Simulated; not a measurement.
# H_i (bond centre, by O) in K2MoO4 (C2/m), charge 0

One charge state (0) of a hydrogen interstitial in K2MoO4 (C2/m), run in a cell of 56 host atoms with 1 H put in.

Method: plane-wave PAW DFT, PBEsol; relaxation and single points of a defect supercell.

**1. The starting structure**

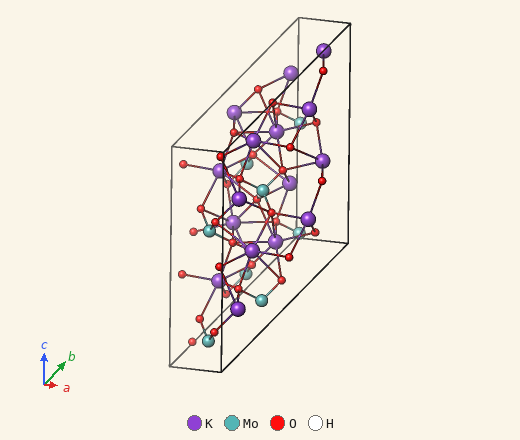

The cell as given, slightly off an axis (potassium purple, molybdenum teal, oxygen red, hydrogen white). Bonds to atoms that aren't drawn are left out. H lies hidden behind other atoms in this view.

The cell holds 57 atoms: 16 K, 8 Mo, 32 O and 1 H. Cell: a = 9.638 Å, b = 11.282 Å, c = 13.703 Å, α = 44.1°, β = 91.4°, γ = 81.4°. It derives from K2MoO4 (space group C2/m). Nearest the centre at fractional (0.436, 0.715, 0.445): H57 at 0.00 Å, Mo23 at 0.88 Å, O29 at 0.89 Å, O55 at 2.21 Å, O36 at 2.23 Å, O43 at 2.23 Å, K14 at 3.08 Å, K9 at 3.09 Å.

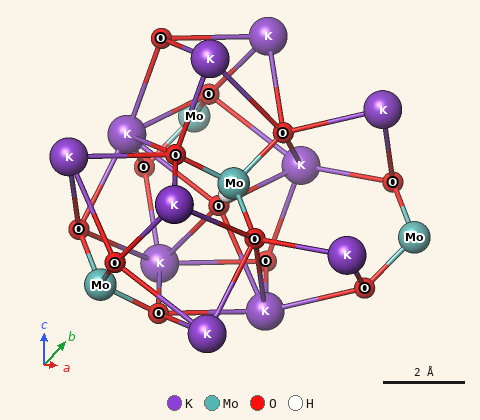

The atoms within 5 Å of the centre.

Screening for the image-charge correction: ε∞ = (2.71, 2.75, 2.72), ε0 = principal values (5.40, 6.49, 13.84), from a response run on this crystal (DFPT, PBEsol) at that run's own cell.

The cell's shortest repeat is 9.6 Å.

The total moment is held at 1 μB.

**2. Geometry, PBEsol**

Each atom starts 0.05 Å or so off its site in a random direction. Forces are taken at one point at (¼, ¼, ¼). The electron count is odd, so at least one spin is unpaired; this run locks the moment at 1 μB.

Input file q0_M1.relax/input.yaml:

```yaml
crystal:
  lattice:
    - [-3.24276049, 6.0559037, 6.76040207]
    - [9.04886798, 0.0, 6.73828767]
    - [12.29162847, 6.0559037, -0.0221144]
  atoms:
    - { symbol: K, position: [0.13761593, 0.62723073, 0.36238407] }
    - { symbol: K, position: [0.13761593, 0.62723073, 0.86238407] }
    - { symbol: K, position: [0.63761593, 0.12723073, 0.36238407] }
    - { symbol: K, position: [0.63761593, 0.12723073, 0.86238407] }
    - { symbol: K, position: [0.36238407, 0.87276927, 0.13761593] }
    - { symbol: K, position: [0.36238407, 0.87276927, 0.63761593] }
    - { symbol: K, position: [0.86238407, 0.37276927, 0.13761593] }
    - { symbol: K, position: [0.86238407, 0.37276927, 0.63761593] }
    - { symbol: K, position: [0.20372179, 0.04731594, 0.29627821] }
    - { symbol: K, position: [0.20372179, 0.04731594, 0.79627821] }
    - { symbol: K, position: [0.70372179, 0.54731594, 0.29627821] }
    - { symbol: K, position: [0.70372179, 0.54731594, 0.79627821] }
    - { symbol: K, position: [0.29627821, 0.45268406, 0.20372179] }
    - { symbol: K, position: [0.29627821, 0.45268406, 0.70372179] }
    - { symbol: K, position: [0.79627821, 0.95268406, 0.20372179] }
    - { symbol: K, position: [0.79627821, 0.95268406, 0.70372179] }
    - { symbol: Mo, position: [0.47504714, 0.29941831, 0.02495286] }
    - { symbol: Mo, position: [0.47504714, 0.29941831, 0.52495286] }
    - { symbol: Mo, position: [0.97504714, 0.79941831, 0.02495286] }
    - { symbol: Mo, position: [0.97504714, 0.79941831, 0.52495286] }
    - { symbol: Mo, position: [0.02495286, 0.20058169, 0.47504714] }
    - { symbol: Mo, position: [0.02495286, 0.20058169, 0.97504714] }
    - { symbol: Mo, position: [0.52495286, 0.70058169, 0.47504714] }
    - { symbol: Mo, position: [0.52495286, 0.70058169, 0.97504714] }
    - { symbol: O, position: [0.41436176, 0.51096924, 0.34694589] }
    - { symbol: O, position: [0.41436176, 0.51096924, 0.84694589] }
    - { symbol: O, position: [0.91436176, 0.01096924, 0.34694589] }
    - { symbol: O, position: [0.91436176, 0.01096924, 0.84694589] }
    - { symbol: O, position: [0.34694589, 0.72772311, 0.41436176] }
    - { symbol: O, position: [0.34694589, 0.72772311, 0.91436176] }
    - { symbol: O, position: [0.84694589, 0.22772311, 0.41436176] }
    - { symbol: O, position: [0.84694589, 0.22772311, 0.91436176] }
    - { symbol: O, position: [0.08563824, 0.98903076, 0.15305411] }
    - { symbol: O, position: [0.08563824, 0.98903076, 0.65305411] }
    - { symbol: O, position: [0.58563824, 0.48903076, 0.15305411] }
    - { symbol: O, position: [0.58563824, 0.48903076, 0.65305411] }
    - { symbol: O, position: [0.15305411, 0.77227689, 0.08563824] }
    - { symbol: O, position: [0.15305411, 0.77227689, 0.58563824] }
    - { symbol: O, position: [0.65305411, 0.27227689, 0.08563824] }
    - { symbol: O, position: [0.65305411, 0.27227689, 0.58563824] }
    - { symbol: O, position: [0.13656592, 0.22467252, 0.36343408] }
    - { symbol: O, position: [0.13656592, 0.22467252, 0.86343408] }
    - { symbol: O, position: [0.63656592, 0.72467252, 0.36343408] }
    - { symbol: O, position: [0.63656592, 0.72467252, 0.86343408] }
    - { symbol: O, position: [0.36343408, 0.27532748, 0.13656592] }
    - { symbol: O, position: [0.36343408, 0.27532748, 0.63656592] }
    - { symbol: O, position: [0.86343408, 0.77532748, 0.13656592] }
    - { symbol: O, position: [0.86343408, 0.77532748, 0.63656592] }
    - { symbol: O, position: [0.47534799, 0.14239928, 0.02465201] }
    - { symbol: O, position: [0.47534799, 0.14239928, 0.52465201] }
    - { symbol: O, position: [0.97534799, 0.64239928, 0.02465201] }
    - { symbol: O, position: [0.97534799, 0.64239928, 0.52465201] }
    - { symbol: O, position: [0.02465201, 0.35760072, 0.47534799] }
    - { symbol: O, position: [0.02465201, 0.35760072, 0.97534799] }
    - { symbol: O, position: [0.52465201, 0.85760072, 0.47534799] }
    - { symbol: O, position: [0.52465201, 0.85760072, 0.97534799] }
    - { symbol: H, position: [0.436133, 0.714567, 0.4445] }
  host:
    repeats: [1, 1, 1]
    atoms:
      - { symbol: K, position: [0.13761593, 0.62723073, 0.36238407] }
      - { symbol: K, position: [0.13761593, 0.62723073, 0.86238407] }
      # ... 54 more atoms of the perfect host
basis:
  ecutwfc: 420
  xc_grid: 2
hamiltonian:
  xc: pbesol
kpoints:
  mp_grid: { grid: [1, 1, 1], shift: [0.25, 0.25, 0.25] }
magnetization:
  spin_polarized: true
  initial_magnetization: 1
  spin_locking: { lock_magnetization: hard }
scf:
  occupations: { method: fixed }
  max_iter: 60
output:
  forces: true
  charged_corrections:
    epsilon: [2.71, 2.75, 2.72]
    static_epsilon: [[6.43, 0.0, -0.24], [0.0, 13.84, 0.0], [-0.24, 0.0, 5.46]]
    defect_position: [0.436133, 0.714567, 0.4445]
relax:
  f_tol: 0.02
  max_steps: 80
  random_displacement: { amplitude: 0.05, seed: 5691 }
checkpoint:
  write: "../q0_M1.relax.run"
  compress: false
  write_wavefunctions: true
  write_every: 100000
```

The run is started by

```sh
$ dft run input.yaml --threads 4 --pin off --max-ram 7536MiB --backend cpu --events-out ev --progress --plain --runs-dir out
```

Numbers of over 12 decimals in the logs are rounded to 6 here.

What it wrote:

```text
[... repeated set-up lines and file paths are left out, and long positions are rounded to six places ...]
Engine: dft, aarch64-unknown-linux-gnu
Pseudopotentials: kind: paw
Pseudopotential: K, paw, valence charge 9, recommended cutoff 420 eV (normal), K.paw
Pseudopotential: Mo, paw, valence charge 14, recommended cutoff 420 eV (normal), Mo.paw
Pseudopotential: O, paw, valence charge 6, recommended cutoff 420 eV (normal), O.paw
Pseudopotential: H, paw, valence charge 1, recommended cutoff 420 eV (normal), H.paw
Functional definition: PBEsol
  exchange = pbesol_x
  correlation = pbesol_c
Crystal: 57 atoms, lattice volume = 1005.578 Å³
Basis set: ecut = 420 eV, 19613 PW (Γ), exchange–correlation on 144×160×192 points (8 copies of the dense FFT grid, shifted against one another)
Bands: 282, of which v1, the nominal top of the filled ones, is band 225 counted from 1 (224 counted from 0)
Symmetry: 1 space group operations
k-points: 1
Non-local potential: K, projectors of the file, l = 0: 3, l = 1: 2, l = 2: 2
Non-local potential: Mo, projectors of the file, l = 0: 3, l = 1: 2, l = 2: 2, l = 3: 1
Non-local potential: O, projectors of the file, l = 0: 2, l = 1: 2, l = 2: 1
Non-local potential: H, projectors of the file, l = 0: 2, l = 1: 1
PAW form: soft (Blöchl's): semilocal exchange-correlation on the pseudo side does not see the compensation charge
PAW frozen core: K, regenerated for the run's functional, and the local potential with it (the file was generated under x = pbe(κ = 0.804, μ = 0.219515), c = pbe(β = 0.066725))
PAW frozen core: Mo, regenerated for the run's functional, and the local potential with it (the file was generated under x = pbe(κ = 0.804, μ = 0.219515), c = pbe(β = 0.066725))
PAW frozen core: O, regenerated for the run's functional, and the local potential with it (the file was generated under x = pbe(κ = 0.804, μ = 0.219515), c = pbe(β = 0.066725))
PAW one-centre angular grid: K, 110 points (default); XC on 64 Gauss nodes
PAW one-centre angular grid: Mo, 590 points (default); XC on 64 Gauss nodes
PAW one-centre angular grid: O, 110 points (default); XC on 64 Gauss nodes
PAW one-centre angular grid: H, 110 points (default); XC on 64 Gauss nodes
Initial density: superposition of atomic densities (chi_scale 0.1, normalization cell, long waves kept (reshape's long-wave potential 0.08 eV rms))
Starting moments: Σ|m| = 1 μB on 57 of 57 sites
Initial wavefunctions: pseudopotential atomic-orbital guess
Functional: x = pbesol(κ = 0.804, μ = 0.123457), c = pbesol(β = 0.046)
SCF iter   1: F=—  HF=-81469.794912 eV  |F-HF|=—  |Δ(HF+E_count)|=         —  Δρ=4.99e-2 (↑4.96e-2 ↓4.99e-2)  dr2=2.18e2  dr2_m=7.64e-3  M=1.000 μB ∫|m|=1.006 μB  β_m=0.30  ethr=3.10e-3  ⟨swp⟩=6.0  Hψ=1896  notcnv=0  defer=108
preconditioner: auto → Resta (q_TF=auto, 2.385 Å⁻¹)  ε∞=3.3  [insulator: Δε(μ)=0.729 eV  Ē_g=14.322 eV  n_scr=232 (ndim 8)  ℏωp=21.9 eV  f_vac=0.001  ε∞_Penn≈3.3]
spin=Collinear: Resta preconditioning applied to the charge; magnetization (m = ρ↑ − ρ↓) channel mixes plain (no charge-response kernel on spin).
SCF iter   2: F=—  HF=-81425.544038 eV  |F-HF|=—  |Δ(HF+E_count)|=    4.43e1  Δρ=2.66e-2 (↑2.66e-2 ↓2.54e-2)  dr2=4.56e1  dr2_m=2.95e-1  M=1.000 μB ∫|m|=1.052 μB  β_m=0.39  ethr=3.10e-3  ⟨swp⟩=4.0  Hψ=1069  notcnv=0  defer=110
SCF iter   3: F=—  HF=-81413.738099 eV  |F-HF|=—  |Δ(HF+E_count)|=    1.18e1  Δρ=1.39e-2 (↑1.39e-2 ↓1.15e-2)  dr2=1.06e1  dr2_m=1.09e-1  M=1.000 μB ∫|m|=1.050 μB  β_m=0.43  ethr=3.10e-3  ⟨swp⟩=4.5  Hψ=1595  notcnv=0  defer=97
SCF iter   4: F=—  HF=-81412.464627 eV  |F-HF|=—  |Δ(HF+E_count)|=    1.27e0  Δρ=1.01e-2 (↑1.01e-2 ↓6.95e-3)  dr2=4.10e0  dr2_m=1.16e-1  M=1.000 μB ∫|m|=1.071 μB  β_m=0.43  ethr=2.37e-3  ⟨swp⟩=4.0  Hψ=807  notcnv=0  defer=110
SCF iter   5: F=—  HF=-81411.722352 eV  |F-HF|=—  |Δ(HF+E_count)|=   7.42e-1  Δρ=5.58e-3 (↑5.58e-3 ↓3.47e-3)  dr2=8.57e-1  dr2_m=5.28e-2  M=1.000 μB ∫|m|=1.081 μB  β_m=0.60  ethr=9.13e-4  ⟨swp⟩=3.5  Hψ=807  notcnv=0  defer=109
SCF iter   6: F=—  HF=-81411.676626 eV  |F-HF|=—  |Δ(HF+E_count)|=   4.57e-2  Δρ=3.12e-3 (↑3.12e-3 ↓2.92e-3)  dr2=3.87e-1  dr2_m=2.44e-3  M=1.000 μB ∫|m|=1.068 μB  β_m=0.55  ethr=1.91e-4  ⟨swp⟩=4.5  Hψ=1233  notcnv=0  defer=111
SCF iter   7: F=—  HF=-81411.639516 eV  |F-HF|=—  |Δ(HF+E_count)|=   3.71e-2  Δρ=8.26e-4 (↑8.26e-4 ↓8.17e-4)  dr2=2.83e-2  dr2_m=2.18e-4  M=1.000 μB ∫|m|=1.062 μB  β_m=0.66  ethr=8.61e-5  ⟨swp⟩=3.0  Hψ=881  notcnv=0  defer=110
SCF iter   8: F=—  HF=-81411.652584 eV  |F-HF|=—  |Δ(HF+E_count)|=   1.31e-2  Δρ=6.48e-4 (↑6.41e-4 ↓6.48e-4)  dr2=1.93e-2  dr2_m=7.96e-5  M=1.000 μB ∫|m|=1.061 μB  β_m=0.56  ethr=6.29e-6  ⟨swp⟩=3.0  Hψ=949  notcnv=0  defer=111
SCF iter   9: F=—  HF=-81411.651944 eV  |F-HF|=—  |Δ(HF+E_count)|=   6.40e-4  Δρ=2.89e-4 (↑2.89e-4 ↓1.81e-4)  dr2=1.82e-3  dr2_m=1.65e-4  M=1.000 μB ∫|m|=1.061 μB  β_m=0.68  ethr=4.31e-6  ⟨swp⟩=2.5  Hψ=833  notcnv=0  defer=111
SCF iter  10: F=—  HF=-81411.653271 eV  |F-HF|=—  |Δ(HF+E_count)|=   1.33e-3  Δρ=1.77e-4 (↑1.77e-4 ↓1.36e-4)  dr2=9.48e-4  dr2_m=3.98e-5  M=1.000 μB ∫|m|=1.061 μB  β_m=0.62  ethr=4.06e-7  ⟨swp⟩=2.0  Hψ=967  notcnv=0  defer=103
SCF iter  11: F=—  HF=-81411.653425 eV  |F-HF|=—  |Δ(HF+E_count)|=   1.55e-4  Δρ=5.09e-5 (↑5.09e-5 ↓4.92e-5)  dr2=9.38e-5  dr2_m=7.63e-7  M=1.000 μB ∫|m|=1.061 μB  β_m=0.61  ethr=2.11e-7  ⟨swp⟩=2.0  Hψ=873  notcnv=0  defer=106
SCF iter  12: F=—  HF=-81411.653474 eV  |F-HF|=—  |Δ(HF+E_count)|=   4.83e-5  Δρ=2.91e-5 (↑2.91e-5 ↓2.39e-5)  dr2=3.65e-5  dr2_m=8.85e-7  M=1.000 μB ∫|m|=1.061 μB  β_m=0.59  ethr=2.09e-8  ⟨swp⟩=2.0  Hψ=867  notcnv=0  defer=106
SCF iter  13: F=—  HF=-81411.653485 eV  |F-HF|=—  |Δ(HF+E_count)|=   1.08e-5  Δρ=1.15e-5 (↑1.15e-5 ↓1.05e-5)  dr2=5.26e-6  dr2_m=1.16e-7  M=1.000 μB ∫|m|=1.061 μB  β_m=0.66  ethr=2.23e-9  ⟨swp⟩=2.0  Hψ=1646  notcnv=0
SCF iter  14: F=—  HF=-81411.653489 eV  |F-HF|=—  |Δ(HF+E_count)|=   4.96e-6  Δρ=1.05e-5 (↑1.05e-5 ↓6.66e-6)  dr2=3.25e-6  dr2_m=1.62e-7  M=1.000 μB ∫|m|=1.061 μB  β_m=0.56  ethr=1.17e-9  ⟨swp⟩=3.5  Hψ=1415  notcnv=0
SCF iter  15: F=-81411.653490 eV  HF=-81411.653490 eV  |F-HF|=8.56e-9  |Δ(HF+E_count)|=   8.81e-8  Δρ=2.61e-6 (↑2.61e-6 ↓2.36e-6)  dr2=2.57e-7  dr2_m=8.15e-9  M=1.000 μB ∫|m|=1.061 μB  ethr=7.23e-10  ⟨swp⟩=3.0  Hψ=1328  notcnv=0
SCF 1 converged in 15 iterations: F = -81411.653490 eV  dr2 = 2.57e-7
  greatest PAW one-centre occupation: 1.004 electrons in one spin orbital (limit 2), on the Mo atom at site 22 (counted from 0), in its partial waves of l = 1
[...]
relax step  10: F+E_penalty+E_count = -81435.05867771 eV  Δ(F+E_penalty+E_count) = -3.050e-1 eV  max|allowed force component| = 1.002e0 eV/Å  Δτ_max = 0.1946 Å  (7 SCF iters, dr2 threshold 1.00e-4 eV, accepted)
relax step  11: F+E_penalty+E_count = -81435.20728767 eV  Δ(F+E_penalty+E_count) = -1.486e-1 eV  max|allowed force component| = 3.866e-1 eV/Å  Δτ_max = 0.1949 Å  (7 SCF iters, dr2 threshold 1.00e-4 eV, accepted)
relax step  12: F+E_penalty+E_count = -81435.26722974 eV  Δ(F+E_penalty+E_count) = -5.994e-2 eV  max|allowed force component| = 8.106e-1 eV/Å  Δτ_max = 0.1931 Å  (8 SCF iters, dr2 threshold 2.23e-5 eV, accepted)
relax step  13: F+E_penalty+E_count = -81435.34582741 eV  Δ(F+E_penalty+E_count) = -7.860e-2 eV  max|allowed force component| = 6.075e-1 eV/Å  Δτ_max = 0.1945 Å  (6 SCF iters, dr2 threshold 9.79e-5 eV, accepted)
relax step  14: F+E_penalty+E_count = -81435.37774821 eV  Δ(F+E_penalty+E_count) = -3.192e-2 eV  max|allowed force component| = 2.694e-1 eV/Å  Δτ_max = 0.1952 Å  (8 SCF iters, dr2 threshold 1.00e-4 eV, accepted)
relax step  15: F+E_penalty+E_count = -81435.39713202 eV  Δ(F+E_penalty+E_count) = -1.938e-2 eV  max|allowed force component| = 1.047e-1 eV/Å  Δτ_max = 0.0619 Å  (7 SCF iters, dr2 threshold 1.43e-5 eV, accepted)
relax step  16: F+E_penalty+E_count = -81435.40391729 eV  Δ(F+E_penalty+E_count) = -6.785e-3 eV  max|allowed force component| = 1.275e-1 eV/Å  Δτ_max = 0.0321 Å  (8 SCF iters, dr2 threshold 1.66e-6 eV, accepted)
relax step  17: F+E_penalty+E_count = -81435.40082833 eV  Δ(F+E_penalty+E_count) = +3.089e-3 eV  max|allowed force component| = 1.672e-1 eV/Å  Δτ_max = 0.1342 Å  (9 SCF iters, dr2 threshold 2.46e-6 eV, rejected (line search))
relax step  18: F+E_penalty+E_count = -81435.41024001 eV  Δ(F+E_penalty+E_count) = -6.323e-3 eV  max|allowed force component| = 4.166e-2 eV/Å  Δτ_max = 0.0644 Å  (10 SCF iters, accepted)
relax step  19: F+E_penalty+E_count = -81435.41242312 eV  Δ(F+E_penalty+E_count) = -2.183e-3 eV  max|allowed force component| = 8.139e-2 eV/Å  Δτ_max = 0.0641 Å  (10 SCF iters, accepted)
relax step  20: F+E_penalty+E_count = -81435.07484043 eV  Δ(F+E_penalty+E_count) = +3.376e-1 eV  max|allowed force component| = 2.096e0 eV/Å  Δτ_max = 0.1500 Å  (13 SCF iters, dr2 threshold 7.07e-7 eV, rejected (line search))
relax step  21: F+E_penalty+E_count = -81435.41371870 eV  Δ(F+E_penalty+E_count) = -1.296e-3 eV  max|allowed force component| = 5.688e-2 eV/Å  Δτ_max = 0.0249 Å  (11 SCF iters, accepted)
relax step  22: F+E_penalty+E_count = -81435.41412006 eV  Δ(F+E_penalty+E_count) = -4.014e-4 eV  max|allowed force component| = 3.690e-2 eV/Å  Δτ_max = 0.0147 Å  (7 SCF iters, dr2 threshold 1.58e-6 eV, accepted)
relax step  23: F+E_penalty+E_count = -81435.41458838 eV  Δ(F+E_penalty+E_count) = -4.683e-4 eV  max|allowed force component| = 1.136e-2 eV/Å  Δτ_max = 0.0071 Å  (7 SCF iters, dr2 threshold 5.73e-7 eV, accepted)
iter 1 solved again at ethr=2.71e-11 eV; its pass at ethr=3.10e-3 eV (dr2=1.22e-7 eV) is discarded
SCF iter   1: F=—  HF=-81435.414588 eV  |F-HF|=—  |Δ(HF+E_count)|=         —  Δρ=1.63e-6 (↑1.63e-6 ↓1.60e-6)  dr2=1.22e-7  dr2_m=4.05e-10  M=1.000 μB ∫|m|=1.059 μB  β_m=0.30  ethr=2.71e-11  ⟨swp⟩=1.0  Hψ=1362  notcnv=0  defer=98
SCF iter   2: F=-81435.414588 eV  HF=-81435.414588 eV  |F-HF|=6.28e-8  |Δ(HF+E_count)|=   3.34e-8  Δρ=1.20e-6 (↑1.20e-6 ↓1.17e-6)  dr2=7.49e-8  dr2_m=2.55e-10  M=1.000 μB ∫|m|=1.059 μB  ethr=2.23e-11  ⟨swp⟩=2.0  Hψ=1313  notcnv=0
SCF 24 converged in 2 iterations: F = -81435.414588 eV  dr2 = 7.49e-8
relax step  24: F+E_penalty+E_count = -81435.41458840 eV  Δ(F+E_penalty+E_count) = -1.644e-8 eV  max|allowed force component| = 1.136e-2 eV/Å  Δτ_max = 0.0000 Å  (2 SCF iters, accepted)
NSCF: frozen V_eff on 1 k-points
the band table was solved once a step of the walk had ended and its energy, with any forces and stress, was formed, with the checks that follow a solve (2346 applications of the Hamiltonian). They found nothing against the state; [...]
SCF converged after 2 iterations
Magnetization: 1.0000 μB (225.0000 up, 224.0000 down)
Absolute magnetization: 1.0644 μB (∫|ρ↑−ρ↓|, with the PAW one-centre terms)
Spin contamination: 0.0019 ħ² per cell (⟨S²⟩ above its minimum at these occupations)
Per-site moments (μB) at R_I (Å): [(-4.655554280681831e-6, 1.088631), (8.607686462170328e-6, 1.099855), (0.000389845, 1.135785), [... 54 left out ...]
Free energy (F): -81435.414588 eV
Harris-Foulkes:  -81435.414588 eV  (|F-HF|=6.28e-8)
Internal energy: -81435.414588 eV  (E = F + TS)
E sigma→0 (E₀):  -81435.414588 eV
Fermi energy:    7.296808 (↑ 7.296808, ↓ 3.690501) eV
--- Per-component energies (eV) ---
  E_band       = -4229.302027
  E_kinetic    = 13161.999979
  E_local      = -36289.536977  (includes V_loc(G=0)·N_el)
  E_nonlocal   = 2907.227283
  E_hartree    = 13089.128019
  E_xc         = -5921.668950
  E_vxc        = -7429.528860  (∫ρ·V_xc dr)
  E_paw        = -42200.834869  (= ΣΔE_a)
  E_vpaw       = -2757.798662  (= ΣTr[D̂ρ^β])
  E_aug_tail   = 0.077362  (compensation charges beyond the density's cutoff)
  E_ewald      = -26186.336205
  E_core_change = 4.529770  (= ΣΔE_core)
  E_smearing   = -0.000000  (= −TS)
  E_closure    = -0.000000  (closes the sum)
  Σ components = -81435.414588   (vs F -81435.414588, Δ=0.00e0)
--- Forces (eV/Å), atoms counted from 1 ---
  atom   1  K      0.00007274     0.00191006     0.00129636
  atom   2  K     -0.00059385     0.00042891    -0.00001992
  [... 2 atoms left out ...]
  atom   5  K     -0.00359814    -0.00158833    -0.00044245
  [... 3 atoms left out ...]
  atom   9  K      0.00137492    -0.00034393     0.00140733
  [... 4 atoms left out ...]
  atom  14  K      0.00013853     0.00094501    -0.00198073
  [... 8 atoms left out ...]
  atom  23  Mo    -0.00499981     0.01135576     0.00057082
  [... 1 atom left out ...]
  atom  25  O     -0.00147504    -0.00587456     0.00113580
  [... 3 atoms left out ...]
  atom  29  O      0.00171545    -0.01033730    -0.00681157
  [... 6 atoms left out ...]
  atom  36  O     -0.00045279    -0.00802109    -0.00182927
  [... 6 atoms left out ...]
  atom  43  O      0.00735054    -0.00055405     0.00019422
  [... 11 atoms left out ...]
  atom  55  O      0.00593661     0.00064150     0.00765767
  [... 1 atom left out ...]
  atom  57  H     -0.00154389     0.00299601     0.00083173
  max |Σ_I F_I| component: 4.11e-5 eV/Å
--- Band table (eV) ---
  k-point 0 ↑: bands = ["-56.8072", "-56.6432", "-56.6017", "-56.5981", [... 274 left out ...] "12.0560", "12.0856", "12.1187", "12.1472"]
  k-point 0 ↓: bands = ["-56.8043", "-56.6431", "-56.6010", "-56.5977", [... 274 left out ...] "12.0663", "12.0964", "12.1245", "12.1622"]
--- Relaxed structure (24 steps of the walk, 22 accepted, 0 SCFs on fresh bases) ---
  F+E_penalty+E_count = -81435.41458840 eV   max|allowed force component| = 1.136e-2 eV/Å
  atoms:
    - { symbol: K, position: [0.107137, 0.646449, 0.346882] }
    - { symbol: K, position: [0.141333, 0.625869, 0.867590] }
    [... 2 atoms left out ...]
    - { symbol: K, position: [0.351931, 0.905985, 0.106209] }
    [... 3 atoms left out ...]
    - { symbol: K, position: [0.219486, 0.033291, 0.306745] }
    [... 4 atoms left out ...]
    - { symbol: K, position: [0.297895, 0.461733, 0.702538] }
    [... 8 atoms left out ...]
    - { symbol: Mo, position: [0.548600, 0.692728, 0.481560] }
    [... 1 atom left out ...]
    - { symbol: O, position: [0.398359, 0.523883, 0.361321] }
    [... 3 atoms left out ...]
    - { symbol: O, position: [0.362358, 0.744818, 0.380018] }
    [... 6 atoms left out ...]
    - { symbol: O, position: [0.614954, 0.490284, 0.665091] }
    [... 6 atoms left out ...]
    - { symbol: O, position: [0.668534, 0.701176, 0.380882] }
    [... 11 atoms left out ...]
    - { symbol: O, position: [0.493631, 0.857939, 0.476155] }
    [... 1 atom left out ...]
    - { symbol: H, position: [0.375367, 0.653176, 0.381692] }
```

Wall time 12 min (4 threads of Arm Neoverse V1, shared host); peak memory 3.2 GiB; 47 min of CPU time.

(Continued in part 2 of 2.)

[Logs are printed without paths, hosts, clocks, repeated set-up lines and the standing remarks that a program may print on its own settings, such as how far it seeks lower states.]

[Hosts, paths, dates, database ids (printed as entryN), source tags and the programs' standing remarks are cut or masked in the printed files.]

[A defect's name tells the site on which it was built; relaxed atoms can leave that site.]

[For some hosts the program warned that the k-mesh of the response run may be too coarse for force constants and the static dielectric constant; such warnings are not shown here.]
